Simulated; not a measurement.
**V_Ga-H in Ga2O3 (R-3c), charge +1**

Aim: the structure, spin and electronic states of V_Ga-H in Ga2O3 (R-3c) with charge +1. The model is a cell of 80 host atoms with 1 Ga taken out and 1 H put in.

Calculated with an electronic-structure code; plane-wave PAW DFT, PBEsol; relaxation and single points of a defect supercell at fixed charge in a uniform background.

### 1. Set-up

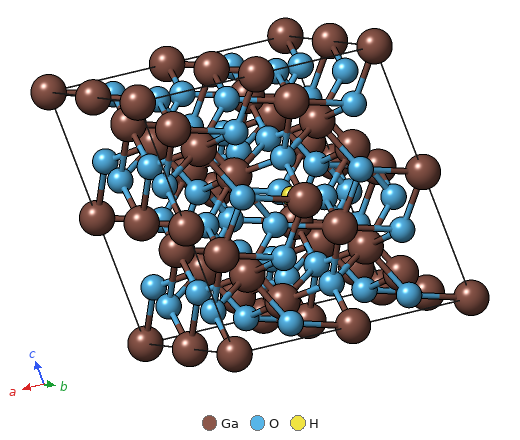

Start, viewed from a free direction; gallium brown, oxygen blue, hydrogen yellow. Bonds to atoms that aren't drawn are left out. Some periodic images of atoms are drawn too.

The cell holds 80 atoms: 31 Ga, 48 O and 1 H. Its edges and angles: a = 10.665 Å, b = 10.665 Å, c = 10.665 Å, α = 55.9°, β = 55.9°, γ = 55.9°. It derives from Ga2O3 (space group R-3c). Nearest the centre at fractional (0.572, 0.572, 0.572): H80 at 0.93 Å, O57 at 1.93 Å, O35 at 1.93 Å, O66 at 1.93 Å, O68 at 2.08 Å, O39 at 2.08 Å, O60 at 2.08 Å, Ga73 at 2.84 Å. The cell carries charge +1.

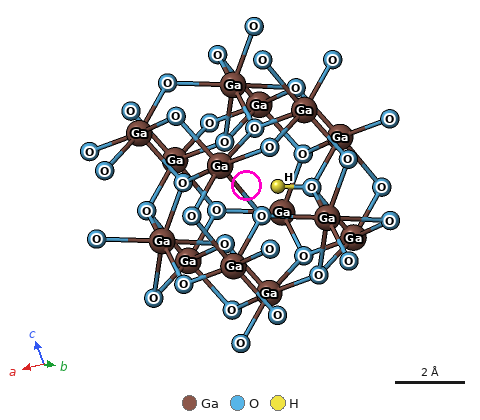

The atoms within 5 Å of the centre. A ring marks the centre wherever it is empty.

Structure file:

```xyz
80
Lattice="5.0010 2.8873 8.9658 -5.0010 2.8873 8.9658 0.0000 -5.7747 8.9658" Properties=species:S:1:pos:R:3 pbc="T T T"
Ga    0.0000    0.0000   11.5084
Ga    0.0000    0.0000    8.6647
Ga    0.0000    0.0000    1.9403
Ga    0.0000    0.0000    4.7840
O     0.7571    1.5760    5.6036
O     0.9863   -1.4437    5.6036
O    -1.7434   -0.1323    5.6036
O    -0.7571   -1.5760    7.8451
O     1.7434    0.1323    7.8451
O    -0.9863    1.4437    7.8451
Ga    0.0000   -2.8873   15.9913
Ga    0.0000   -2.8873   13.1476
Ga    0.0000   -2.8873    6.4232
Ga    0.0000   -2.8873    9.2670
O     0.7571   -1.3114   10.0866
O     0.9863   -4.3310   10.0866
O    -1.7434   -3.0197   10.0866
O    -0.7571   -4.4633   12.3280
O     1.7434   -2.7550   12.3280
O    -0.9863   -1.4437   12.3280
Ga   -2.5005    1.4437   15.9913
Ga   -2.5005    1.4437   13.1476
Ga   -2.5005    1.4437    6.4232
Ga   -2.5005    1.4437    9.2670
O    -1.7434    3.0197   10.0866
O    -1.5142    0.0000   10.0866
O    -4.2439    1.3114   10.0866
O    -3.2576   -0.1323   12.3280
O    -0.7571    1.5760   12.3280
O    -3.4868    2.8873   12.3280
Ga   -2.5005   -1.4437   20.4742
Ga   -2.5005   -1.4437   17.6305
Ga   -2.5005   -1.4437   10.9061
Ga   -2.5005   -1.4437   13.7499
O    -1.7434    0.1323   14.5695
O    -1.5142   -2.8873   14.5695
O    -4.2439   -1.5760   14.5695
O    -3.2576   -3.0197   16.8109
O    -0.7571   -1.3114   16.8109
O    -3.4868    0.0000   16.8109
Ga    2.5005    1.4437   15.9913
Ga    2.5005    1.4437   13.1476
Ga    2.5005    1.4437    6.4232
Ga    2.5005    1.4437    9.2670
O     3.2576    3.0197   10.0866
O     3.4868    0.0000   10.0866
O     0.7571    1.3114   10.0866
O     1.7434   -0.1323   12.3280
O     4.2439    1.5760   12.3280
O     1.5142    2.8873   12.3280
Ga    2.5005   -1.4437   20.4742
Ga    2.5005   -1.4437   17.6305
Ga    2.5005   -1.4437   10.9061
Ga    2.5005   -1.4437   13.7499
O     3.2576    0.1323   14.5695
O     3.4868   -2.8873   14.5695
O     0.7571   -1.5760   14.5695
O     1.7434   -3.0197   16.8109
O     4.2439   -1.3114   16.8109
O     1.5142    0.0000   16.8109
Ga    0.0000    2.8873   20.4742
Ga    0.0000    2.8873   17.6305
Ga    0.0000    2.8873   10.9061
Ga    0.0000    2.8873   13.7499
O     0.7571    4.4633   14.5695
O     0.9863    1.4437   14.5695
O    -1.7434    2.7550   14.5695
O    -0.7571    1.3114   16.8109
O     1.7434    3.0197   16.8109
O    -0.9863    4.3310   16.8109
Ga    0.0000    0.0000   24.9572
Ga    0.0000    0.0000   22.1134
Ga    0.0000    0.0000   18.2328
O     0.7571    1.5760   19.0524
O     0.9863   -1.4437   19.0524
O    -1.7434   -0.1323   19.0524
O    -0.7571   -1.5760   21.2938
O     1.7434    0.1323   21.2938
O    -0.9863    1.4437   21.2938
H    -0.8395    0.0629   14.9952
```

Screening for the image-charge correction: ε∞ = (4.48, 4.48, 4.34), ε0 = (13.08, 13.08, 18.82), from a response run on this crystal (DFPT, PBEsol) at that run's own cell.

The cell's shortest repeat is 10.0 Å.

The total moment is held at 1 μB.

### 2. Relaxing the atoms, PBEsol

Each atom starts 0.05 Å or so off its site in a random direction. Forces are taken at one point at (¼, ¼, ¼). The cell holds 1 electron fewer than the neutral one, with a uniform background that keeps it neutral on the whole. The electron count is odd, so at least one spin is unpaired; this run locks the moment at 1 μB.

File qp1_M1.relax/input.yaml:

```yaml
crystal:
  lattice:
    - [2.50051634, 1.4436738, 4.48291352]
    - [-2.50051634, 1.4436738, 4.48291352]
    - [0.0, -2.88734754, 4.48291354]
  atoms:
    - { symbol: Ga, position: [0.85572467, 0.85572467, 0.85572467] }
    - { symbol: Ga, position: [0.64427533, 0.64427533, 0.64427533] }
    - { symbol: Ga, position: [0.14427533, 0.14427533, 0.14427533] }
    - { symbol: Ga, position: [0.35572467, 0.35572467, 0.35572467] }
    - { symbol: O, position: [0.75, 0.4472156, 0.0527844] }
    - { symbol: O, position: [0.4472156, 0.0527844, 0.75] }
    - { symbol: O, position: [0.0527844, 0.75, 0.4472156] }
    - { symbol: O, position: [0.25, 0.5527844, 0.9472156] }
    - { symbol: O, position: [0.9472156, 0.25, 0.5527844] }
    - { symbol: O, position: [0.5527844, 0.9472156, 0.25] }
  supercell: [2, 2, 2]
  defects:
    - { vacancy: 72 }
    - { interstitial: { symbol: H, position: [0.477196, 0.645057, 0.550226] } }
total_charge: 1
basis:
  ecutwfc: 420
  xc_grid: 2
hamiltonian:
  xc: pbesol
  pseudopotentials: { kind: paw, paw: { folder: soft_1 }, xc_functional: pbe }
kpoints:
  mp_grid: { grid: [1, 1, 1], shift: [0.25, 0.25, 0.25] }
magnetization:
  spin_polarized: true
  initial_magnetization: 1
  spin_locking: { lock_magnetization: hard }
scf:
  occupations: { method: fixed }
  max_iter: 80
output:
  forces: true
  charged_corrections:
    epsilon: [4.48, 4.48, 4.34]
    static_epsilon: [13.08, 13.08, 18.82]
    defect_position: [0.572138, 0.572138, 0.572138]
relax:
  f_tol: 0.02
  max_steps: 80
  random_displacement: { amplitude: 0.05, seed: 125 }
checkpoint:
  write: "../qp1_M1.relax.run"
  compress: false
  write_wavefunctions: true
  write_every: 100000
```

Run with:

```sh
$ dft run input.yaml --threads 4 --pin off --max-ram 15073MiB --backend cpu --events-out ev --progress --plain --runs-dir out
```

Numbers of over 12 decimals in the logs are rounded to 6 here.

The log of the run:

```text
[... repeated set-up lines and file paths are left out, and long positions are rounded to six places ...]
Engine: dft, aarch64-unknown-linux-gnu
Pseudopotentials: kind: paw
Pseudopotential: Ga, paw, valence charge 13, recommended cutoff 420 eV (normal), soft_1/Ga.paw
Pseudopotential: O, paw, valence charge 6, recommended cutoff 420 eV (normal), soft_1/O.paw
Pseudopotential: H, paw, valence charge 1, recommended cutoff 420 eV (normal), soft_1/H.paw
Functional definition: PBEsol
  exchange = pbesol_x
  correlation = pbesol_c
Crystal: 80 atoms, lattice volume = 776.784 Å³
Basis set: ecut = 420 eV, 15215 PW (Γ), exchange–correlation on 144×144×144 points (8 copies of the dense FFT grid, shifted against one another)
Bands: 426, of which v1, the nominal top of the filled ones, is band 346 counted from 1 (345 counted from 0)
Symmetry: 1 space group operations
k-points: 1
Non-local potential: Ga, projectors of the file, l = 0: 2, l = 1: 2, l = 2: 3, l = 3: 1
Non-local potential: O, projectors of the file, l = 0: 2, l = 1: 2, l = 2: 1
Non-local potential: H, projectors of the file, l = 0: 2, l = 1: 1
PAW form: soft (Blöchl's): semilocal exchange-correlation on the pseudo side does not see the compensation charge
PAW frozen core: Ga, regenerated for the run's functional, and the local potential with it (the file was generated under x = pbe(κ = 0.804, μ = 0.219515), c = pbe(β = 0.066725))
PAW frozen core: O, regenerated for the run's functional, and the local potential with it (the file was generated under x = pbe(κ = 0.804, μ = 0.219515), c = pbe(β = 0.066725))
PAW one-centre angular grid: Ga, 590 points (default); XC on 64 Gauss nodes
PAW one-centre angular grid: O, 110 points (default); XC on 64 Gauss nodes
PAW one-centre angular grid: H, 110 points (default); XC on 64 Gauss nodes
Initial density: superposition of atomic densities (chi_scale 0.1, normalization cell, long waves kept (reshape's long-wave potential 0.37 eV rms))
Starting moments: Σ|m| = 1 μB on 80 of 80 sites
Initial wavefunctions: pseudopotential atomic-orbital guess
Functional: x = pbesol(κ = 0.804, μ = 0.123457), c = pbesol(β = 0.046)
SCF iter   1: F=—  HF=-143028.393078 eV  |F-HF|=—  |Δ(HF+E_count)|=         —  Δρ=6.79e-2 (↑6.37e-2 ↓6.79e-2)  dr2=7.24e1  dr2_m=4.89e-1  M=1.000 μB ∫|m|=1.054 μB  β_m=0.30  ethr=3.10e-3  ⟨swp⟩=4.0  Hψ=2398  notcnv=0  defer=152
preconditioner: auto → Resta (q_TF=auto, 2.676 Å⁻¹)  ε∞=4.4  [insulator: Δε(μ)=0.133 eV  Ē_g=18.966 eV  n_scr=264 (ndim 8)  ℏωp=35.0 eV  f_vac=0.000  ε∞_Penn≈4.4]
spin=Collinear: Resta preconditioning applied to the charge; magnetization (m = ρ↑ − ρ↓) channel mixes plain (no charge-response kernel on spin).
SCF iter   2: F=—  HF=-143018.173181 eV  |F-HF|=—  |Δ(HF+E_count)|=    1.02e1  Δρ=5.18e-2 (↑4.67e-2 ↓5.18e-2)  dr2=5.35e1  dr2_m=4.09e-1  M=1.000 μB ∫|m|=1.073 μB  β_m=0.43  ethr=3.10e-3  ⟨swp⟩=3.0  Hψ=1576  notcnv=0  defer=157
SCF iter   3: F=—  HF=-143013.727081 eV  |F-HF|=—  |Δ(HF+E_count)|=    4.45e0  Δρ=3.74e-2 (↑3.25e-2 ↓3.74e-2)  dr2=3.06e1  dr2_m=3.18e-1  M=1.000 μB ∫|m|=1.089 μB  β_m=0.46  ethr=3.10e-3  ⟨swp⟩=3.0  Hψ=1621  notcnv=0  defer=157
SCF iter   4: F=—  HF=-143008.146743 eV  |F-HF|=—  |Δ(HF+E_count)|=    5.58e0  Δρ=2.38e-2 (↑1.80e-2 ↓2.38e-2)  dr2=1.73e1  dr2_m=2.15e-1  M=1.000 μB ∫|m|=1.130 μB  β_m=0.49  ethr=3.10e-3  ⟨swp⟩=2.0  Hψ=1394  notcnv=0  defer=157
SCF iter   5: F=—  HF=-143008.655189 eV  |F-HF|=—  |Δ(HF+E_count)|=   5.08e-1  Δρ=3.21e-2 (↑2.23e-2 ↓3.21e-2)  dr2=3.38e1  dr2_m=4.20e-1  M=1.000 μB ∫|m|=1.153 μB  β_m=0.35  ethr=2.51e-3  ⟨swp⟩=3.0  Hψ=1530  notcnv=0  defer=154
SCF iter   6: F=—  HF=-143006.845824 eV  |F-HF|=—  |Δ(HF+E_count)|=    1.81e0  Δρ=1.60e-2 (↑1.16e-2 ↓1.60e-2)  dr2=7.18e0  dr2_m=2.32e-1  M=1.000 μB ∫|m|=1.990 μB  β_m=0.56  ethr=2.51e-3  ⟨swp⟩=2.0  Hψ=1303  notcnv=0  defer=156
SCF iter   7: F=—  HF=-143006.401946 eV  |F-HF|=—  |Δ(HF+E_count)|=   4.44e-1  Δρ=1.09e-2 (↑6.79e-3 ↓1.09e-2)  dr2=2.22e0  dr2_m=1.73e-1  M=1.000 μB ∫|m|=1.688 μB  β_m=0.78  ethr=1.04e-3  ⟨swp⟩=2.0  Hψ=927  notcnv=0  defer=156
SCF iter   8: F=—  HF=-143006.508828 eV  |F-HF|=—  |Δ(HF+E_count)|=   1.07e-1  Δρ=1.30e-2 (↑1.30e-2 ↓1.17e-2)  dr2=6.90e0  dr2_m=8.07e-2  M=1.000 μB ∫|m|=1.563 μB  β_m=0.65  ethr=3.22e-4  ⟨swp⟩=2.0  Hψ=800  notcnv=0  defer=157  recentre
SCF iter   9: F=—  HF=-143006.495388 eV  |F-HF|=—  |Δ(HF+E_count)|=   1.34e-2  Δρ=1.48e-2 (↑8.81e-3 ↓1.48e-2)  dr2=5.84e0  dr2_m=1.05e-1  M=1.000 μB ∫|m|=1.693 μB  β_m=0.47  ethr=3.22e-4  ⟨swp⟩=2.0  Hψ=1081  notcnv=0  defer=157
SCF iter  10: F=—  HF=-143006.494077 eV  |F-HF|=—  |Δ(HF+E_count)|=   1.31e-3  Δρ=1.42e-2 (↑1.26e-2 ↓1.42e-2)  dr2=6.70e0  dr2_m=5.40e-2  M=1.000 μB ∫|m|=1.374 μB  β_m=0.35  ethr=3.22e-4  ⟨swp⟩=2.0  Hψ=887  notcnv=0  defer=157
SCF iter  11: F=—  HF=-143006.335107 eV  |F-HF|=—  |Δ(HF+E_count)|=   1.59e-1  Δρ=7.68e-3 (↑7.13e-3 ↓7.68e-3)  dr2=2.27e0  dr2_m=4.21e-2  M=1.000 μB ∫|m|=1.708 μB  β_m=0.30  ethr=3.22e-4  ⟨swp⟩=2.0  Hψ=829  notcnv=0  defer=157
SCF iter  12: F=—  HF=-143006.260201 eV  |F-HF|=—  |Δ(HF+E_count)|=   7.49e-2  Δρ=4.91e-3 (↑4.91e-3 ↓4.85e-3)  dr2=1.85e-1  dr2_m=1.24e-1  M=1.000 μB ∫|m|=2.175 μB  β_m=0.40  ethr=3.22e-4  ⟨swp⟩=2.0  Hψ=816  notcnv=0  defer=152
SCF iter  13: F=—  HF=-143006.293922 eV  |F-HF|=—  |Δ(HF+E_count)|=   3.37e-2  Δρ=4.64e-3 (↑4.36e-3 ↓4.64e-3)  dr2=2.00e-1  dr2_m=1.07e-1  M=1.000 μB ∫|m|=2.384 μB  β_m=0.25  ethr=2.68e-5  ⟨swp⟩=2.0  Hψ=1305  notcnv=0  defer=157
SCF iter  14: F=—  HF=-143006.329463 eV  |F-HF|=—  |Δ(HF+E_count)|=   3.55e-2  Δρ=4.57e-3 (↑4.57e-3 ↓3.54e-3)  dr2=1.51e-1  dr2_m=8.65e-2  M=1.000 μB ∫|m|=2.528 μB  β_m=0.43  ethr=2.68e-5  ⟨swp⟩=2.0  Hψ=1302  notcnv=0  defer=157
SCF iter  15: F=—  HF=-143006.370890 eV  |F-HF|=—  |Δ(HF+E_count)|=   4.14e-2  Δρ=4.12e-3 (↑2.74e-3 ↓4.12e-3)  dr2=1.46e-1  dr2_m=5.59e-2  M=1.000 μB ∫|m|=2.666 μB  β_m=0.60  ethr=2.19e-5  ⟨swp⟩=3.0  Hψ=1350  notcnv=0  defer=157
SCF iter  16: F=—  HF=-143006.415201 eV  |F-HF|=—  |Δ(HF+E_count)|=   4.43e-2  Δρ=7.59e-3 (↑1.95e-3 ↓7.59e-3)  dr2=7.40e-1  dr2_m=8.93e-2  M=1.000 μB ∫|m|=2.772 μB  β_m=0.25  ethr=2.12e-5  ⟨swp⟩=3.0  Hψ=1351  notcnv=0  defer=157  recentre
SCF iter  17: F=—  HF=-143006.386395 eV  |F-HF|=—  |Δ(HF+E_count)|=   2.88e-2  Δρ=5.04e-3 (↑1.75e-3 ↓5.04e-3)  dr2=2.67e-1  dr2_m=5.17e-2  M=1.000 μB ∫|m|=2.725 μB  β_m=0.14  ethr=2.12e-5  ⟨swp⟩=2.5  Hψ=1347  notcnv=0  defer=157
[...]
SCF iter   4: F=—  HF=-143008.446374 eV  |F-HF|=—  |Δ(HF+E_count)|=   3.73e-4  Δρ=1.65e-4 (↑1.35e-4 ↓1.65e-4)  dr2=2.63e-4  dr2_m=2.05e-5  M=1.000 μB ∫|m|=2.997 μB  β_m=0.36  ethr=2.96e-7  ⟨swp⟩=2.0  Hψ=1303  notcnv=0  defer=151
SCF iter   5: F=—  HF=-143008.446386 eV  |F-HF|=—  |Δ(HF+E_count)|=   1.13e-5  Δρ=7.22e-5 (↑3.22e-5 ↓7.22e-5)  dr2=7.03e-5  dr2_m=7.49e-6  M=1.000 μB ∫|m|=2.997 μB  β_m=0.38  ethr=3.80e-8  ⟨swp⟩=2.0  Hψ=1279  notcnv=0  defer=151
SCF iter   6: F=—  HF=-143008.445569 eV  |F-HF|=—  |Δ(HF+E_count)|=   8.16e-4  Δρ=2.87e-5 (↑2.47e-5 ↓2.87e-5)  dr2=1.52e-5  dr2_m=1.71e-6  M=1.000 μB ∫|m|=2.997 μB  β_m=0.45  ethr=1.02e-8  ⟨swp⟩=2.0  Hψ=703  notcnv=0  defer=151
SCF iter   7: F=—  HF=-143008.445578 eV  |F-HF|=—  |Δ(HF+E_count)|=   8.69e-6  Δρ=3.67e-5 (↑1.01e-5 ↓3.67e-5)  dr2=1.77e-5  dr2_m=1.90e-6  M=1.000 μB ∫|m|=2.997 μB  β_m=0.35  ethr=2.20e-9  ⟨swp⟩=2.0  Hψ=1341  notcnv=0  defer=151
SCF iter   8: F=—  HF=-143008.445577 eV  |F-HF|=—  |Δ(HF+E_count)|=   7.87e-7  Δρ=6.29e-6 (↑4.28e-6 ↓6.29e-6)  dr2=7.41e-7  dr2_m=6.54e-8  M=1.000 μB ∫|m|=2.997 μB  β_m=0.39  ethr=2.20e-9  ⟨swp⟩=2.0  Hψ=742  notcnv=0  defer=151
SCF iter   9: F=—  HF=-143008.445577 eV  |F-HF|=—  |Δ(HF+E_count)|=   3.84e-8  Δρ=2.88e-6 (↑2.88e-6 ↓2.75e-6)  dr2=2.32e-7  dr2_m=1.44e-8  M=1.000 μB ∫|m|=2.997 μB  β_m=0.64  ethr=1.07e-10  ⟨swp⟩=1.5  Hψ=711  notcnv=0  defer=151
SCF iter  10: F=—  HF=-143008.445577 eV  |F-HF|=—  |Δ(HF+E_count)|=   9.74e-8  Δρ=4.07e-6 (↑1.83e-6 ↓4.07e-6)  dr2=2.75e-7  dr2_m=1.87e-8  M=1.000 μB ∫|m|=2.997 μB  β_m=0.51  ethr=1.45e-11  ⟨swp⟩=3.5  Hψ=2249  notcnv=0
SCF iter  11: F=—  HF=-143008.445577 eV  |F-HF|=—  |Δ(HF+E_count)|=   1.18e-8  Δρ=2.48e-6 (↑2.48e-6 ↓1.98e-6)  dr2=1.33e-7  dr2_m=1.28e-8  M=1.000 μB ∫|m|=2.997 μB  β_m=0.40  ethr=3.36e-11  ⟨swp⟩=2.0  Hψ=1335  notcnv=0  defer=151
iter 12 did not close the SCF: its close was put off for a magnetic moment that had not settled (scf_convergence_deferred on its scf_iter line)
SCF iter  12: F=-143008.445577 eV  HF=-143008.445577 eV  |F-HF|=2.90e-8  |Δ(HF+E_count)|=   4.69e-9  Δρ=1.62e-6 (↑1.62e-6 ↓6.55e-7)  dr2=4.03e-8  dr2_m=4.13e-9  M=1.000 μB ∫|m|=2.997 μB  β_m=0.34  ethr=1.45e-11  ⟨swp⟩=3.0  Hψ=1553  notcnv=0
SCF iter  13: F=-143008.445577 eV  HF=-143008.445577 eV  |F-HF|=4.07e-10  |Δ(HF+E_count)|=  5.82e-10  Δρ=4.33e-7 (↑4.33e-7 ↓3.53e-7)  dr2=3.84e-9  dr2_m=2.59e-10  M=1.000 μB ∫|m|=2.997 μB  ethr=5.83e-12  ⟨swp⟩=1.0  Hψ=1561  notcnv=0
SCF 8 converged in 13 iterations: F = -143008.445577 eV  dr2 = 3.84e-9
relax step   8: F+E_penalty+E_count = -143008.44557727 eV  Δ(F+E_penalty+E_count) = -9.576e-4 eV  max|allowed force component| = 1.398e-2 eV/Å  Δτ_max = 0.0085 Å  (13 SCF iters, accepted)
NSCF: frozen V_eff on 1 k-points
the band table was solved once a step of the walk had ended and its energy, with any forces and stress, was formed, with the checks that follow a solve (3250 applications of the Hamiltonian). They found nothing against the state; [...]
SCF converged after 13 iterations
Stability checked in part: among states of this total moment the steps that led to this state did not find it unstable. No probe was made; neither looks for a lower state of another moment (fixed_total_moment; see scf.lower_state_search)
Magnetization: 1.0000 μB (346.0000 up, 345.0000 down)
Absolute magnetization: 3.0044 μB (∫|ρ↑−ρ↓|, with the PAW one-centre terms)
Spin contamination: 0.9694 ħ² per cell (⟨S²⟩ above its minimum at these occupations)
Per-site moments (μB) at R_I (Å): [(-0.000250586, 0.796375), (0.000447402, 0.795153), (-0.000115805, 0.793738), [... 77 left out ...]
Free energy (F): -143008.445577 eV
Harris-Foulkes:  -143008.445577 eV  (|F-HF|=4.07e-10)
Internal energy: -143008.445577 eV  (E = F + TS)
E sigma→0 (E₀):  -143008.445577 eV
Fermi energy:    8.557224 (↑ 8.532699, ↓ 8.557224) eV
--- Per-component energies (eV) ---
  E_band       = -272.323602
  E_kinetic    = 11578.238804
  E_local      = -51935.524309  (includes V_loc(G=0)·N_el)
  E_nonlocal   = -122.406840
  E_hartree    = 30754.364102
  E_xc         = -5298.464400
  E_vxc        = -6049.789916  (∫ρ·V_xc dr)
  E_paw        = -68368.532483  (= ΣΔE_a)
  E_vpaw       = -15251.599677  (= ΣTr[D̂ρ^β])
  E_aug_tail   = 0.030703  (compensation charges beyond the density's cutoff)
  E_ewald      = -59644.597328
  E_core_change = 28.446172  (= ΣΔE_core)
  E_smearing   = -0.000000  (= −TS)
  E_closure    = -0.000000  (closes the sum)
  E_deformation_potential = 18.188099  (in the stress; not in F)
  Σ components = -143008.445577   (vs F -143008.445577, Δ=0.00e0)
--- Forces (eV/Å), atoms counted from 1 ---
  atom   1  Ga    -0.00188096     0.00221895     0.00026657
  atom   2  Ga    -0.00116264    -0.00023688    -0.00221953
  [... 8 atoms left out ...]
  atom  11  Ga     0.00235924     0.00272446     0.00098257
  [... 23 atoms left out ...]
  atom  35  O      0.00125367    -0.00138554     0.00529048
  [... 3 atoms left out ...]
  atom  39  O      0.00156783     0.00008521    -0.00282931
  [... 1 atom left out ...]
  atom  41  Ga     0.00116732    -0.00847558     0.00090041
  [... 15 atoms left out ...]
  atom  57  O     -0.00038092     0.00849098     0.00502884
  [... 2 atoms left out ...]
  atom  60  O     -0.00085879    -0.00051814    -0.00010740
  [... 5 atoms left out ...]
  atom  66  O     -0.00887076     0.00681496    -0.00465249
  [... 1 atom left out ...]
  atom  68  O      0.00092087    -0.00006085     0.00843167
  [... 4 atoms left out ...]
  atom  73  Ga    -0.00258910    -0.00283248     0.00405362
  [... 6 atoms left out ...]
  atom  80  H     -0.00100371     0.00153594     0.00297823
  max |Σ_I F_I| component: 3.55e-5 eV/Å
--- Charged-cell corrections in eV (Makov–Payne, q = +1.000 e, ε = [13.080, 13.080, 18.820]) ---
  F (periodic)     = -143008.445577  (uncorrected; the corrections below are reported, never added to it)
  E_corr1          = +0.153049  (monopole, q²α_M/2ε̄L, of the cell on which ε is isotropic)
  F Makov-Payne    = -143008.292528  (F + E_corr1; no measured alignment; for a localised charge, not one spread in a band: unchecked)
  no potential alignment in this run, which stands beside a crystal: run the host's input off dft write-host-input, and read the two finished runs by dft place-levels (neither reads a slab, a wire or a sheet, whose cell leaves a vacuum)
--- Band table (eV) ---
  k-point 0 ↑: bands = ["-10.3312", "-10.0363", "-9.6928", "-9.4758", [... 418 left out ...] "20.3753", "20.3996", "20.5019", "20.5631"]
  k-point 0 ↓: bands = ["-10.3142", "-10.0018", "-9.6844", "-9.4099", [... 418 left out ...] "20.3746", "20.4001", "20.5108", "20.5699"]
--- Relaxed structure (8 steps of the walk, 8 accepted, 0 SCFs on fresh bases) ---
  F+E_penalty+E_count = -143008.44557727 eV   max|allowed force component| = 1.398e-2 eV/Å
  atoms:
    - { symbol: Ga, position: [0.427249, 0.427047, 0.427242] }
    - { symbol: Ga, position: [0.320026, 0.322820, 0.320316] }
    [... 8 atoms left out ...]
    - { symbol: Ga, position: [0.430834, 0.433875, 0.917516] }
    [... 23 atoms left out ...]
    - { symbol: O, position: [0.373487, 0.722282, 0.531014] }
    [... 3 atoms left out ...]
    - { symbol: O, position: [0.474610, 0.629825, 0.789985] }
    [... 1 atom left out ...]
    - { symbol: Ga, position: [0.917997, 0.430299, 0.432560] }
    [... 15 atoms left out ...]
    - { symbol: O, position: [0.521307, 0.366097, 0.733712] }
    [... 2 atoms left out ...]
    - { symbol: O, position: [0.794098, 0.473732, 0.629197] }
    [... 5 atoms left out ...]
    - { symbol: O, position: [0.733491, 0.520490, 0.367712] }
    [... 1 atom left out ...]
    - { symbol: O, position: [0.629258, 0.792584, 0.473043] }
    [... 4 atoms left out ...]
    - { symbol: Ga, position: [0.677184, 0.677825, 0.677028] }
    [... 6 atoms left out ...]
    - { symbol: H, position: [0.468930, 0.621046, 0.542514] }
```

It took 8.3 min on 4 threads of Arm Neoverse V1, shared host; peak memory 3.9 GiB; 33 min of CPU time.

(Part 1 of 2 ends here.)

[Logs are printed without paths, hosts, clocks, repeated set-up lines and the standing remarks that a program may print on its own settings, such as how far it seeks lower states.]

[Hosts, paths, dates, database ids (printed as entryN), source tags and the programs' standing remarks are cut or masked in the printed files.]

[A defect's name tells the site on which it was built; relaxed atoms can leave that site.]

[For some hosts the program warned that the k-mesh of the response run may be too coarse for force constants and the static dielectric constant; such warnings are not shown here.]
